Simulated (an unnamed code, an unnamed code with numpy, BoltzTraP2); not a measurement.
# LiLuO2: band edges, effective masses and transport, part 2 of 3

How do electrons and holes move in LiLuO2? Find the band edges, their curvature and the transport coefficients against doping.

unnamed code; DFT PBEsol, scalar-relativistic, plane waves, PAW.

So far, gap on the ground-state mesh (eV): step 2 (a first look on a coarse mesh) 4.20; step 3 (relaxing cell and atoms, k-mesh 9×9×9, smearing width 0.02 eV) 4.13. The relaxed cell has a = 3.250, c = 14.897 Å (conventional setting).

**5. Bands over the whole zone**

Transport needs the bands over the whole zone. They are solved at fixed density on 18×18×18 points, with empty bands.

Contents of input.yaml:

```yaml
crystal:
  lattice:
    - [1.6251243478, 0.9382659797, 4.9658332731]
    - [-1.6251243478, 0.9382659797, 4.9658332731]
    - [0.0, -1.8765319593, 4.9658332731]
  atoms:
    - { symbol: Li, position: [1.0, 0.0, 0.0] }
    - { symbol: Lu, position: [0.5, 0.5, 0.5] }
    - { symbol: O, position: [0.2453659093, 0.2453659093, 0.2453659093] }
    - { symbol: O, position: [0.7546340907, 0.7546340907, 0.7546340907] }
kpoints:
  mp_grid: { grid: [9, 9, 9] }
  band_path:
    path:
      - [[0.0, 0.0, 0.0], [0.5, 0.5, 0.5], [0.80953336, 0.19046664, 0.5]]
      - [[0.5, -0.19046664, 0.19046664], [0.5, 0.0, 0.0], [0.0, 0.0, 0.0], [0.34523332, -0.34523332, 0.0]]
      - [[0.65476668, 0.0, 0.34523332], [0.5, 0.0, 0.5], [0.0, 0.0, 0.0]]
    npoints: 8
hamiltonian:
  xc: pbesol
scf:
  occupations: { method: gaussian, width: 0.01 }
  n_extra_bands: 10
output:
  eigenvalues: true
  boltztrap: { nscf_kmesh: [18, 18, 18] }
checkpoint:
  read: start.run
  write: ck
  compress: false
  write_wavefunctions: false
  write_every: 100000
```

Run with:

```console
$ dft run input.yaml --threads 2 --pin off --max-ram 5120MiB --backend cpu --events-out ev --progress --plain --runs-dir out
```

Numbers of over 12 decimals in the logs are rounded to 6 here.

Log:

```text
Warning: checkpoint.read: basis.xc_grid differs: saved 2, current 1 (points along each axis for each point of the dense box; where the key is left out runs that use forces, runs that use the stress, dielectric runs by a finite field, finite-displacement phonons, runs of phonons.displacement_patterns under a GGA or a meta-GGA, phonons by method: dfpt, dielectric runs by the response, runs on support functions, runs on [...]
[...]
Crystal: 4 atoms, lattice volume = 45.431 Å³
Basis set: ecut = 420 eV, 887 PW (Γ), FFT grids on a1−a3, a2−a3, a3
Bands: 30, of which v1, the nominal top of the filled ones, is band 20 counted from 1 (19 counted from 0)
Symmetry: 12 space group operations
[...]
k-points: 85 of 729
[...]
SCF iter   2: F=-15942.753535 eV  HF=-15942.753535 eV  |F-HF|=1.09e-9  |Δ(HF+E_count)|=   1.51e-6  Δρ=1.45e-6  dr2=6.74e-10  ethr=1.41e-12  ⟨swp⟩=8.9  Hψ=14978  notcnv=0
SCF 1 converged in 2 iterations: F = -15942.753535 eV  dr2 = 6.74e-10
[...]
NSCF: frozen V_eff on 59 k-points
[...]
SCF converged after 2 iterations
Free energy (F): -15942.753535 eV
[...]
Internal energy: -15942.753535 eV  (E = F + TS)
E sigma→0 (E₀):  -15942.753535 eV
Fermi energy:    12.100124 eV
[...]
--- Band table (eV; the first three rows and the last of 85) ---
  k-point 0: bands = [... 16 lower, 8.3434, 9.9435, 9.9435, 10.0353, 14.4789, 16.3893, 16.3893, 17.2009, ... 6 higher]
  k-point 1: bands = [... 16 lower, 8.3706, 9.5391, 9.8159, 10.0055, 15.0116, 15.9174, 16.6765, 17.1790, ... 6 higher]
  k-point 2: bands = [... 16 lower, 8.4185, 8.8467, 9.5845, 9.7910, 15.2662, 16.2468, 17.2284, 17.4264, ... 6 higher]
  k-point 84: bands = [... 16 lower, 8.3767, 9.2990, 9.5102, 9.7240, 15.6118, 16.0890, 16.7342, 16.9833, ... 6 higher]
```

Elapsed: 15 s, on 2 threads of Arm Neoverse V2, shared host; peak memory 0.56 GiB; 30 s of CPU time.

The electronic bands at the labelled points (eV, zero at the Fermi level of the run; v1 is the highest filled band, c1 the lowest empty one):

| point | v4 | v3 | v2 | v1 | c1 | c2 | c3 | c4 |
| --- | --- | --- | --- | --- | --- | --- | --- | --- |
| Γ | -3.76 | -2.16 | -2.16 | -2.06 | 2.38 | 4.29 | 4.29 | 5.10 |
| T | -3.76 | -2.96 | -2.23 | -2.23 | 3.09 | 4.34 | 4.34 | 4.91 |
| H2 | -3.69 | -3.65 | -3.22 | -2.79 | 3.94 | 4.28 | 5.19 | 7.08 |
| jump to H0 | -3.69 | -3.65 | -3.22 | -2.79 | 3.94 | 4.28 | 5.19 | 7.08 |
| L | -3.82 | -3.61 | -2.82 | -2.56 | 2.56 | 5.26 | 7.22 | 7.22 |
| Γ | -3.76 | -2.16 | -2.16 | -2.06 | 2.38 | 4.29 | 4.29 | 5.10 |
| S0 | -3.72 | -3.59 | -3.33 | -2.83 | 3.96 | 4.61 | 4.84 | 7.28 |
| jump to S2 | -3.72 | -3.59 | -3.33 | -2.83 | 3.96 | 4.61 | 4.84 | 7.28 |
| F | -3.81 | -3.65 | -2.82 | -2.62 | 2.00 | 5.67 | 5.77 | 7.30 |
| Γ | -3.76 | -2.16 | -2.16 | -2.06 | 2.38 | 4.29 | 4.29 | 5.10 |

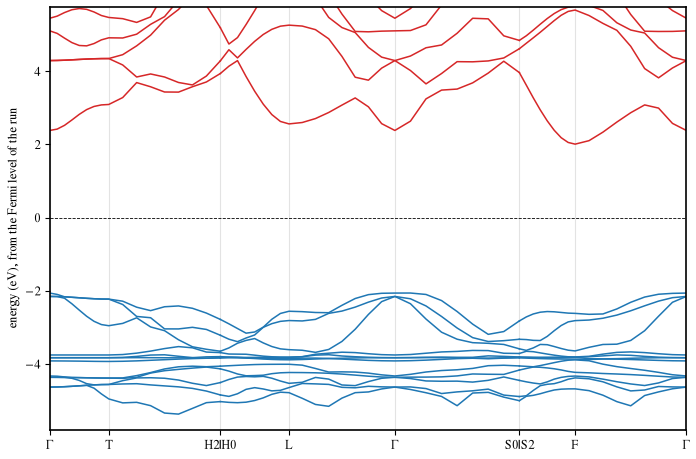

Electronic bands along the path; lines of filled and empty bands in two colours.

On this path the gap is indirect, 4.07 eV, with the valence top between Γ and S0 and the conduction bottom at F. The least direct gap is 4.44 eV.

**6. Effective masses**

Central differences along 13 directions give the curvature at each extremum. Two step lengths are used, which the caption names.

input.yaml, the sections that differ from step 5:

```yaml
kpoints:
  mp_grid: { grid: [9, 9, 9] }
output:
  eigenvalues: true
  eigenstates:
    kpoints:
      - [0.0, -0.5, -0.5]
      - [0.002069173, -0.502069173, -0.5]
      - [0.001194637, -0.498805363, -0.502389275]
      - [0.006322695, -0.493677305, -0.493677305]
      - [0.002307862, -0.50061839, -0.501689472]
      - [0.00061839, -0.502307862, -0.498310528]
      - [0.005933947, -0.496992305, -0.495529179]
      - [-0.003007695, -0.505933947, -0.504470821]
      [... 204 more points cut here ...]
# crystal, hamiltonian, scf, checkpoint: as in step 5
```

Log:

```text
[...]
Crystal: 4 atoms, lattice volume = 45.431 Å³
Basis set: ecut = 420 eV, 887 PW (Γ), FFT grids on a1−a3, a2−a3, a3
Bands: 30, of which v1, the nominal top of the filled ones, is band 20 counted from 1 (19 counted from 0)
Symmetry: 12 space group operations
[...]
k-points: 85 of 729
[...]
SCF iter   2: F=-15942.753535 eV  HF=-15942.753535 eV  |F-HF|=1.09e-9  |Δ(HF+E_count)|=   1.51e-6  Δρ=1.45e-6  dr2=6.74e-10  ethr=1.41e-12  ⟨swp⟩=8.9  Hψ=14978  notcnv=0
SCF 1 converged in 2 iterations: F = -15942.753535 eV  dr2 = 6.74e-10
[...]
SCF converged after 2 iterations
Free energy (F): -15942.753535 eV
[...]
Internal energy: -15942.753535 eV  (E = F + TS)
E sigma→0 (E₀):  -15942.753535 eV
Fermi energy:    12.100124 eV
[...]
--- Band table (eV; the first three rows and the last of 85) ---
  k-point 0: bands = [... 16 lower, 8.3434, 9.9435, 9.9435, 10.0353, 14.4789, 16.3893, 16.3893, 17.2009, ... 6 higher]
  k-point 1: bands = [... 16 lower, 8.3706, 9.5391, 9.8159, 10.0055, 15.0116, 15.9174, 16.6765, 17.1790, ... 6 higher]
  k-point 2: bands = [... 16 lower, 8.4185, 8.8467, 9.5845, 9.7910, 15.2662, 16.2468, 17.2284, 17.4264, ... 6 higher]
  k-point 84: bands = [... 16 lower, 8.3767, 9.2990, 9.5102, 9.7240, 15.6118, 16.0890, 16.7342, 16.9833, ... 6 higher]
```

Run time: 7.3 s. Hardware: 2 threads; peak memory 0.39 GiB; 14 s of CPU time.

This step gave:

```
gap                             : 4.070 eV
least direct gap at the extrema : 4.444 eV
```

Principal masses from central differences at 0.008 and 0.03 1/Å; none where several bands meet, where no mass tensor could be fitted or where the gap at the point is too small for a parabola. Band extrema:

| band | point | k1 | k2 | k3 | valleys in the zone | degeneracy | E - E_VBM (eV) | direct gap there (eV) | m1 (m_e) | m2 (m_e) | m3 (m_e) | DOS mass of one valley (m_e) | conductivity mass (m_e) | non-parabolicity (1/eV) |
| --- | --- | --- | --- | --- | --- | --- | --- | --- | --- | --- | --- | --- | --- | --- |
| conduction | F | 0 | -0.5 | -0.5 | 3 | 1 | 4.07 | 4.626 | 0.469 | 0.759 | 1.55 | 0.82 | 0.732 | - |
| conduction | Γ | 0 | 0 | 0 | 1 | 1 | 4.444 | 4.444 | 0.391 | 0.391 | 0.626 | 0.457 | 0.447 | - |
| valence | Γ | 0 | 0 | 0 | 1 | 1 | 0 | 4.444 | - | - | - | - | - | - |
| valence | L | 0 | 0 | -0.5 | 3 | 1 | -0.4977 | 5.12 | 0.534 | 2.21 | 8.91 | 2.19 | 1.23 | - |

Cartesian directions of the cell; blank where a level close by bends the branch within the step. Directional masses, by row:

| band | point | branch from the edge | offset from the edge (eV) | m along 100 (m_e) | m along 010 (m_e) | m along 001 (m_e) | m along 110 (m_e) | m along 101 (m_e) | m along 011 (m_e) | m along 111 (m_e) |
| --- | --- | --- | --- | --- | --- | --- | --- | --- | --- | --- |
| conduction | F | 1 | 0 | 0.808 | 0.547 | 0.976 | 0.983 | 1.19 | 0.789 | 1.4 |
| conduction | Γ | 1 | 0 | 0.391 | 0.391 | 0.627 | 0.391 | 0.481 | 0.481 | 0.447 |
| valence | Γ | 1 | 0 | - | - | 0.427 | - | - | - | - |
| valence | Γ | 2 | 0.0918 | 1.64 | 1.64 | 5.7 | 1.68 | 2.84 | 4.21 | 1.84 |
| valence | Γ | 3 | 0.0918 | 0.351 | 0.365 | 5.7 | 0.371 | 0.87 | 0.571 | 0.581 |
| valence | L | 1 | 0 | 0.533 | 5.12 | 2.69 | 0.969 | 0.892 | 2.32 | 1.1 |

Band alignment, in eV, zero at the valence-band maximum:

|  | energy (eV) |
| --- | --- |
| conduction F | 4.07 |
| conduction Γ | 4.44 |
| valence Γ | 0.00 |
| valence Γ | -0.09 |
| valence Γ | -0.09 |
| valence L | -0.50 |

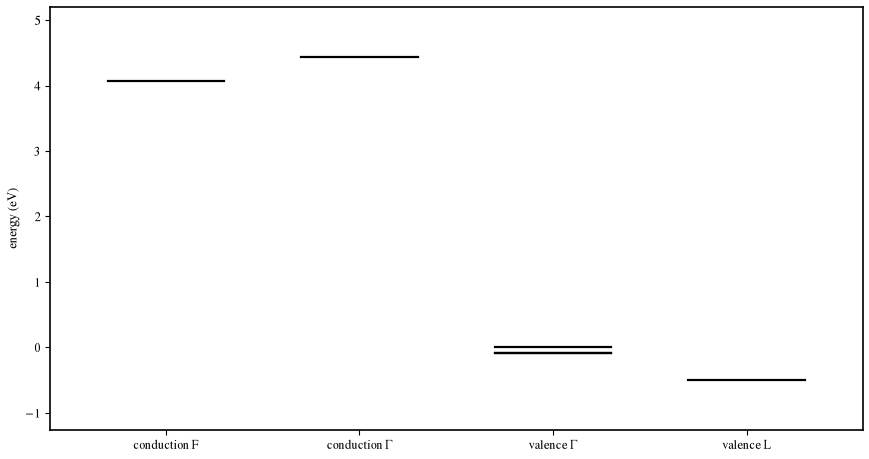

Band alignment.

The refined gap is 4.070 eV, 59 meV under the value on the ground-state mesh, which misses an extremum. Spin–orbit coupling is left out, and with these heavy atoms it can move the edges and change the masses.

**7. Boltzmann transport at constant relaxation time**

Boltzmann transport with one relaxation time: doping only moves the chemical potential, and τ drops out of the Seebeck and Hall coefficients.

This step: DFT PBEsol, scalar-relativistic, plane waves, PAW (unnamed code with numpy post-processing).

This step gave:

```yaml
hole_density_of_states_mass_at_300_k: 5.69 m_e, all valleys
electron_density_of_states_mass_at_300_k: 1.73 m_e, all valleys; rough where light
gap_used: 4.070 eV
```

Rigid bands, constant relaxation time; rows that the mesh does not resolve are left out; y agrees with x. Transport, by row, the first 40 of 48 rows:

| T (K) | doping (cm^-3, + holes) | mu - E_VBM (eV) | S x (uV/K) | S z (uV/K) | sigma/tau x (1/(Ω m s)) | sigma/tau z (1/(Ω m s)) | kappa_e/tau x (W/(m K s)) | kappa_e/tau z (W/(m K s)) | S² sigma/tau x (W/(m K² s)) | S² sigma/tau z (W/(m K² s)) | R_H, B along z (cm³/C) | Lorenz number (1e-8 V²/K²) | conductivity mass (m_e) | minority/majority carriers | mean S with tau ~ 1/DOS (uV/K) |
| --- | --- | --- | --- | --- | --- | --- | --- | --- | --- | --- | --- | --- | --- | --- | --- |
| 300 | -1.00e21 | 4.268 | -55.7 | -48 | 3.98e19 | 2.22e19 | 2.80e14 | 1.52e14 | 1.23e11 | 5.12e10 | -0.00514 | 2.33 | 0.83 | 6.90e-73 | -31 |
| 300 | -3.00e20 | 4.156 | -107.3 | -102.7 | 1.24e19 | 7.56e18 | 8.04e13 | 4.71e13 | 1.43e11 | 7.98e10 | -0.0174 | 2.14 | 0.782 | 1.70e-70 | -72.2 |
| 300 | -1.00e20 | 4.1 | -179.1 | -175.6 | 4.24e18 | 2.63e18 | 2.53e13 | 1.51e13 | 1.36e11 | 8.11e10 | -0.0522 | 1.97 | 0.761 | 4.50e-69 | -136.9 |
| 300 | -3.00e19 | 4.058 | -273.4 | -270.4 | 1.28e18 | 8.02e17 | 7.33e12 | 4.41e12 | 9.61e10 | 5.87e10 | -0.173 | 1.88 | 0.752 | 7.60e-68 | -227.3 |
| 300 | -1.00e19 | 4.027 | -365.3 | -362.4 | 4.30e17 | 2.69e17 | 2.41e12 | 1.45e12 | 5.73e10 | 3.53e10 | -0.52 | 1.86 | 0.749 | 7.70e-67 | -317.7 |
| 300 | -3.00e18 | 3.994 | -468 | -465.2 | 1.29e17 | 8.07e16 | 7.20e11 | 4.34e11 | 2.83e10 | 1.75e10 | -1.73 | 1.84 | 0.748 | 8.90e-66 | -419.9 |
| 300 | -1.00e18 | 3.966 | -562.4 | -559.6 | 4.30e16 | 2.69e16 | 2.40e11 | 1.45e11 | 1.36e10 | 8.43e9 | -5.19 | 1.84 | 0.748 | 8.10e-65 | -514.1 |
| 300 | -1.00e17 | 3.906 | -760.7 | -757.8 | 4.30e15 | 2.69e15 | 2.40e10 | 1.45e10 | 2.49e9 | 1.55e9 | -51.9 | 1.84 | 0.748 | 8.20e-63 | -712.3 |
| 300 | 1.00e17 | 0.2103 | 921.5 | 853.3 | 6.39e14 | 2.42e15 | 4.53e9 | 9.32e9 | 5.43e8 | 1.76e9 | 81.4 | 1.66 | 2.28 | 8.20e-63 | 850.2 |
| 300 | 1.00e18 | 0.1507 | 723.1 | 654.9 | 6.40e15 | 2.42e16 | 4.54e10 | 9.32e10 | 3.34e9 | 1.04e10 | 8.14 | 1.66 | 2.29 | 8.20e-65 | 651.8 |
| 300 | 3.00e18 | 0.1222 | 628.4 | 560.2 | 1.92e16 | 7.26e16 | 1.36e11 | 2.80e11 | 7.58e9 | 2.28e10 | 2.71 | 1.66 | 2.29 | 9.10e-66 | 557.1 |
| 300 | 1.00e19 | 0.0909 | 524.8 | 456.5 | 6.42e16 | 2.42e17 | 4.56e11 | 9.35e11 | 1.77e10 | 5.03e10 | 0.814 | 1.66 | 2.29 | 8.10e-67 | 453.3 |
| 300 | 3.00e19 | 0.0617 | 430.3 | 361.8 | 1.94e17 | 7.22e17 | 1.38e12 | 2.82e12 | 3.59e10 | 9.45e10 | 0.271 | 1.68 | 2.29 | 8.70e-68 | 358.5 |
| 300 | 1.00e20 | 0.0278 | 327.3 | 258.3 | 6.63e17 | 2.37e18 | 4.79e12 | 9.57e12 | 7.10e10 | 1.58e11 | 0.0814 | 1.73 | 2.29 | 7.00e-69 | 254.4 |
| 300 | 3.00e20 | -0.0087 | 236 | 165.2 | 2.14e18 | 6.75e18 | 1.59e13 | 3.00e13 | 1.19e11 | 1.84e11 | 0.0272 | 1.87 | 2.3 | 5.70e-70 | 159.2 |
| 300 | 1.00e21 | -0.0684 | 152.2 | 76.8 | 8.76e18 | 1.82e19 | 6.75e13 | 1.03e14 | 2.03e11 | 1.08e11 | 0.0086 | 2.22 | 2.36 | 1.70e-71 | 62.4 |
| 600 | -1.00e21 | 4.255 | -106.1 | -90 | 3.95e19 | 2.11e19 | 5.27e14 | 2.50e14 | 4.44e11 | 1.71e11 | -0.00512 | 2.17 | 0.845 | 1.50e-36 | -63 |
| 600 | -3.00e20 | 4.131 | -181.3 | -169.4 | 1.22e19 | 7.07e18 | 1.50e14 | 7.68e13 | 4.01e11 | 2.03e11 | -0.0173 | 2 | 0.807 | 5.40e-35 | -132.3 |
| 600 | -1.00e20 | 4.054 | -265.8 | -255.4 | 4.11e18 | 2.44e18 | 4.86e13 | 2.54e13 | 2.91e11 | 1.59e11 | -0.052 | 1.92 | 0.793 | 7.10e-34 | -213.8 |
| 600 | -3.00e19 | 3.985 | -365.8 | -355.9 | 1.24e18 | 7.40e17 | 1.44e13 | 7.57e12 | 1.66e11 | 9.37e10 | -0.173 | 1.88 | 0.787 | 9.10e-33 | -312.4 |
| 600 | -1.00e19 | 3.926 | -459.3 | -449.6 | 4.14e17 | 2.48e17 | 4.78e12 | 2.52e12 | 8.74e10 | 5.00e10 | -0.52 | 1.87 | 0.786 | 8.50e-32 | -405.6 |
| 600 | -3.00e18 | 3.863 | -562.7 | -553 | 1.24e17 | 7.44e16 | 1.43e12 | 7.54e11 | 3.94e10 | 2.27e10 | -1.73 | 1.87 | 0.785 | 9.60e-31 | -508.8 |
| 600 | -1.00e18 | 3.806 | -657.2 | -647.6 | 4.14e16 | 2.48e16 | 4.77e11 | 2.51e11 | 1.79e10 | 1.04e10 | -5.2 | 1.87 | 0.785 | 8.70e-30 | -603.3 |
| 600 | -1.00e17 | 3.687 | -855.6 | -845.9 | 4.14e15 | 2.48e15 | 4.77e10 | 2.51e10 | 3.03e9 | 1.77e9 | -52 | 1.87 | 0.785 | 8.70e-28 | -801.6 |
| 600 | 1.00e17 | 0.4651 | 1024 | 927 | 9.13e14 | 1.73e15 | 1.22e10 | 1.39e10 | 9.57e8 | 1.49e9 | 92.2 | 1.79 | 2.37 | 8.70e-28 | 915.8 |
| 600 | 1.00e18 | 0.346 | 825.6 | 728.6 | 9.13e15 | 1.73e16 | 1.22e11 | 1.39e11 | 6.22e9 | 9.20e9 | 9.22 | 1.79 | 2.38 | 8.70e-30 | 717.4 |
| 600 | 3.00e18 | 0.2892 | 730.9 | 634 | 2.74e16 | 5.20e16 | 3.65e11 | 4.18e11 | 1.46e10 | 2.09e10 | 3.07 | 1.79 | 2.38 | 9.70e-31 | 622.7 |
| 600 | 1.00e19 | 0.2267 | 627.2 | 530.3 | 9.14e16 | 1.73e17 | 1.22e12 | 1.39e12 | 3.60e10 | 4.87e10 | 0.922 | 1.79 | 2.38 | 8.70e-32 | 519 |
| 600 | 3.00e19 | 0.1694 | 532.7 | 435.8 | 2.75e17 | 5.17e17 | 3.66e12 | 4.18e12 | 7.81e10 | 9.82e10 | 0.307 | 1.8 | 2.38 | 9.50e-33 | 424.5 |
| 600 | 1.00e20 | 0.1052 | 429.3 | 332.8 | 9.27e17 | 1.70e18 | 1.23e13 | 1.40e13 | 1.71e11 | 1.88e11 | 0.092 | 1.81 | 2.38 | 8.30e-34 | 321.2 |
| 600 | 3.00e20 | 0.0431 | 335.9 | 240.6 | 2.86e18 | 4.89e18 | 3.76e13 | 4.20e13 | 3.23e11 | 2.83e11 | 0.0306 | 1.84 | 2.39 | 8.30e-35 | 228.2 |
| 600 | 1.00e21 | -0.0367 | 236.4 | 147 | 1.04e19 | 1.41e19 | 1.31e14 | 1.38e14 | 5.81e11 | 3.05e11 | 0.00911 | 1.91 | 2.42 | 5.30e-36 | 133.2 |
| 900 | -1.00e21 | 4.233 | -149.3 | -122.9 | 3.89e19 | 1.95e19 | 7.66e14 | 3.02e14 | 8.67e11 | 2.95e11 | -0.0051 | 2.09 | 0.868 | 3.00e-24 | -92.4 |
| 900 | -3.00e20 | 4.089 | -234.3 | -212.7 | 1.19e19 | 6.48e18 | 2.22e14 | 9.40e13 | 6.56e11 | 2.93e11 | -0.0172 | 1.97 | 0.835 | 6.30e-23 | -175.2 |
| 900 | -1.00e20 | 3.988 | -322.8 | -302.7 | 4.01e18 | 2.22e18 | 7.29e13 | 3.15e13 | 4.18e11 | 2.04e11 | -0.0516 | 1.92 | 0.824 | 7.00e-22 | -262.5 |
| 900 | -3.00e19 | 3.889 | -424.3 | -404.8 | 1.21e18 | 6.75e17 | 2.17e13 | 9.45e12 | 2.18e11 | 1.11e11 | -0.172 | 1.9 | 0.821 | 8.30e-21 | -363.5 |
| 900 | -1.00e19 | 3.803 | -518.3 | -499 | 4.03e17 | 2.26e17 | 7.23e12 | 3.15e12 | 1.08e11 | 5.62e10 | -0.517 | 1.9 | 0.819 | 7.70e-20 | -457.4 |
| 900 | -3.00e18 | 3.709 | -621.9 | -602.5 | 1.21e17 | 6.77e16 | 2.17e12 | 9.45e11 | 4.68e10 | 2.46e10 | -1.72 | 1.89 | 0.819 | 8.60e-19 | -560.9 |
| 900 | -1.00e18 | 3.623 | -716.5 | -697.2 | 4.03e16 | 2.26e16 | 7.23e11 | 3.15e11 | 2.07e10 | 1.10e10 | -5.17 | 1.89 | 0.819 | 7.70e-18 | -655.4 |
| 900 | -1.00e17 | 3.445 | -914.9 | -895.6 | 4.03e15 | 2.26e15 | 7.22e10 | 3.15e10 | 3.38e9 | 1.81e9 | -51.7 | 1.89 | 0.819 | 7.80e-16 | -853.8 |

Mean of the diagonal. The Seebeck coefficient by p-type doping:

| p-type doping (cm^-3) | 300 K (μV/K) | 600 K (μV/K) | 900 K (μV/K) |
| --- | --- | --- | --- |
| 1.0e17 | 899 | 992 | 1043 |
| 1.0e18 | 700 | 793 | 845 |
| 3.0e18 | 606 | 699 | 750 |
| 1.0e19 | 502 | 595 | 646 |
| 3.0e19 | 408 | 500 | 552 |
| 1.0e20 | 304 | 397 | 448 |
| 3.0e20 | 212 | 304 | 355 |
| 1.0e21 | 127 | 207 | 254 |

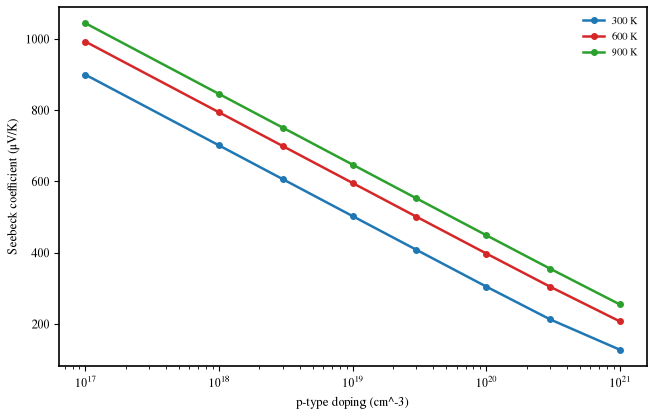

Seebeck coefficient, plotted against p-type doping.

The density of states has structure finer than the step of the table below, so its rows give means over 0.5 eV, whole bins alone (the curve runs from -1.5 to 5.54 eV). Peaks (eV: height): -1.26: 5.26, -0.74: 5.64, -0.54: 6.27, 5.50: 2.06.

Table of density of states by energy, zero at the valence-band maximum; means over each step:

| energy (eV) | density of states (states/eV/cell) |
| --- | --- |
| -1.0 | 4.00 |
| -0.5 | 4.52 |
| 0.0 | 0.607 |
| 0.5 | 0 |
| 1.0 | 0 |
| 1.5 | 0 |
| 2.0 | 0 |
| 2.5 | 0 |
| 3.0 | 0 |
| 3.5 | 0 |
| 4.0 | 0.0766 |
| 4.5 | 0.751 |
| 5.0 | 1.40 |

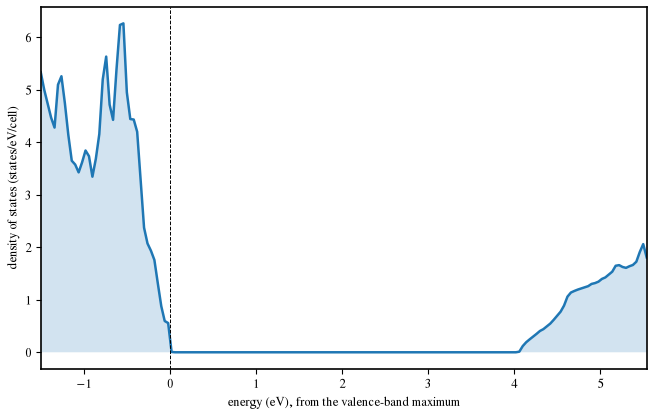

Density of states against energy.

Settings: bands on 18×18×18 points, 3235 star functions (5 a point), sums on 120×120×120; no shift of the gap.

The thermal density-of-states mass of electrons, 1.7 mₑ, agrees with 1.7 mₑ from the curvature and the valley count.

(Continued in part 3 of 3.)

[Launcher and loader lines and one remark on files are left out of these logs.]

[Logs are printed without paths, hosts, clocks, repeated set-up lines and the standing remarks that a program may print on its own settings, such as how far it seeks lower states.]

[Hosts, paths, dates, database ids (printed as entryN), source tags and the programs' standing remarks are cut or masked in the printed files.]
